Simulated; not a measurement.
# Al3FeCo2: a trial structure relaxed

Where does this trial cell of Al3FeCo2 go when cell and atoms are let free?

Method: DFT PBE, scalar-relativistic, plane waves, PAW.

### 1 Starting point

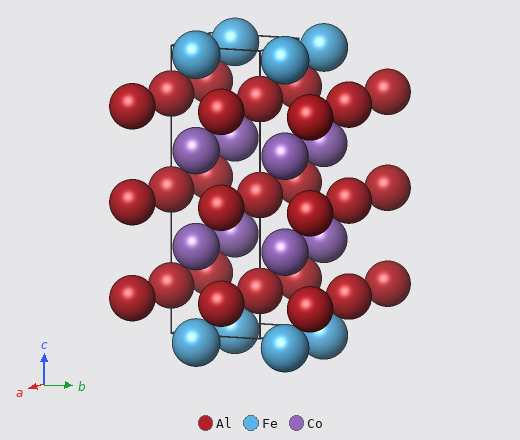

Start, viewed slightly off an axis; aluminium red, iron blue, cobalt purple. 2×2×1 cells are drawn. Atoms on the faces are drawn again on the opposite ones.

Structure file:

```
CELL_PARAMETERS angstrom
2.97656 0.00000 0.00000
0.00000 2.97656 0.00000
0.00000 0.00000 8.92969
ATOMIC_POSITIONS crystal
Al 0.00000 0.00000 0.83333
Al 0.00000 0.00000 0.16667
Al 0.00000 0.00000 0.50000
Fe 0.50000 0.50000 0.00000
Co 0.50000 0.50000 0.33333
Co 0.50000 0.50000 0.66667
```

The start is an ordering of an alloy on its end members' structure types: elements ordered on the sites of the AlFe type, Co/Fe on Fe (P4/mmm, No. 123).

### 2 The guess as it stands, on a coarse mesh

The input, input.yaml:

```yaml
crystal:
  lattice:
    - [2.97656496, 0.0, 0.0]
    - [0.0, 2.97656496, 0.0]
    - [0.0, 0.0, 8.92969489]
  atoms:
    - { symbol: Al, position: [0.0, 0.0, 0.83333333] }
    - { symbol: Al, position: [0.0, 0.0, 0.16666667] }
    - { symbol: Al, position: [0.0, 0.0, 0.5] }
    - { symbol: Fe, position: [0.5, 0.5, 0.0], spin: 4.0 }
    - { symbol: Co, position: [0.5, 0.5, 0.33333333], spin: 3.0 }
    - { symbol: Co, position: [0.5, 0.5, 0.66666667], spin: 3.0 }
basis:
  ecutwfc: 420
kpoints:
  mp_grid: { grid: [6, 6, 2] }
hamiltonian:
  xc: pbe
scf:
  occupations: { method: gaussian, width: 0.1 }
  lower_state_search: "off"
output:
  forces: true
  stress: true
  eigenvalues: true
  populations: true
magnetization:
  spin_polarized: true
```

The run is started by

```bash
$ dft run input.yaml --threads 1 --pin off --max-ram 2560MiB --backend cpu --events-out ev --progress --plain --runs-dir out
```

Log, cut to the lines that bear on the results:

```text
Warning: RAYON_NUM_THREADS=1 ignored (pool sized by the plan → 1); use --threads N
[...]
Pseudopotentials: kind: paw
Pseudopotential: Al, paw, valence charge 3, recommended cutoff 420 eV (normal), Al.paw
Pseudopotential: Fe, paw, valence charge 16, recommended cutoff 420 eV (normal), Fe.paw
Pseudopotential: Co, paw, valence charge 17, recommended cutoff 420 eV (normal), Co.paw
Functional definition: PBE
[...]
Crystal: 6 atoms, lattice volume = 79.117 Å³
Basis set: ecut = 420 eV, 1497 PW (Γ), exchange–correlation on 40×40×120 points (8 copies of the dense FFT grid, shifted against one another)
Bands: 42, of which v1, the nominal top of the filled ones, is band 30 counted from 1 (29 counted from 0)
Symmetry: 16 space group operations
Space group: P4/mmm (ITA 123), of the structure as read, at distance tolerance 4.3e-5 Å
[...]
WARN: the starting moments were not kept: 2 of 3 ended reversed and 1 kept their direction, counting a site from 0.1 of the cell's largest site moment. The largest reversed, site 5 (counted from 0, in the order of the report's site_moments_mub), started with +3.0 μB and closes at -2.7e-1 [...]
--- Forces (eV/Å), atoms counted from 1 ---
  atom   1  Al    -0.00000000     0.00000000     0.07058967
  atom   2  Al     0.00000000     0.00000000    -0.07058967
  atom   3  Al     0.00000000     0.00000000     0.00000000
  atom   4  Fe     0.00000000    -0.00000000    -0.00000000
  atom   5  Co     0.00000000     0.00000000     0.11326561
  atom   6  Co    -0.00000000     0.00000000    -0.11326561
[...]
--- Stress (GPa, compression-positive) ---
      -16.488609      -0.000000       0.000000
       -0.000000     -16.488609       0.000000
        0.000000       0.000000     -16.747151
  P = ⅓ Tr σ = -16.5748 GPa (-165.748 kbar)
--- Band table (eV; the first three rows and the last of 40) ---
[...]
--- Löwdin populations: 6 sites ---
  site symbol       q [e]    m [muB]
     0     Al      3.2262    -0.0263
     1     Al      3.2262    -0.0263
     2     Al      3.2468     0.0405
     3     Fe     15.6458     0.7734
     4     Co     16.5734    -0.2645
     5     Co     16.5734    -0.2645
  spilling = 0.008611 (of n_electrons = 59.000000)
```

Run time: 7.8 s. Hardware: 1 thread of Intel Xeon 6975P-C (Granite Rapids), shared host; peak memory 0.45 GiB.

Per atom:

```csv
atom,moment in the atom's sphere (μB),Löwdin electrons
Al1,-0.01,3.23
Al2,-0.01,3.23
Al3,0.02,3.25
Fe4,0.75,15.65
Co5,-0.27,16.57
Co6,-0.27,16.57
```

The Löwdin counts miss 0.51 of the 59 electrons, which the atomic orbitals do not span, so they are no charges.

The probe gives pressure -16.6 GPa, largest force 0.11 eV/Å, gap on this mesh none (metal). A cheap, loose relaxation comes first.

(Part 1 of 3 ends here.)
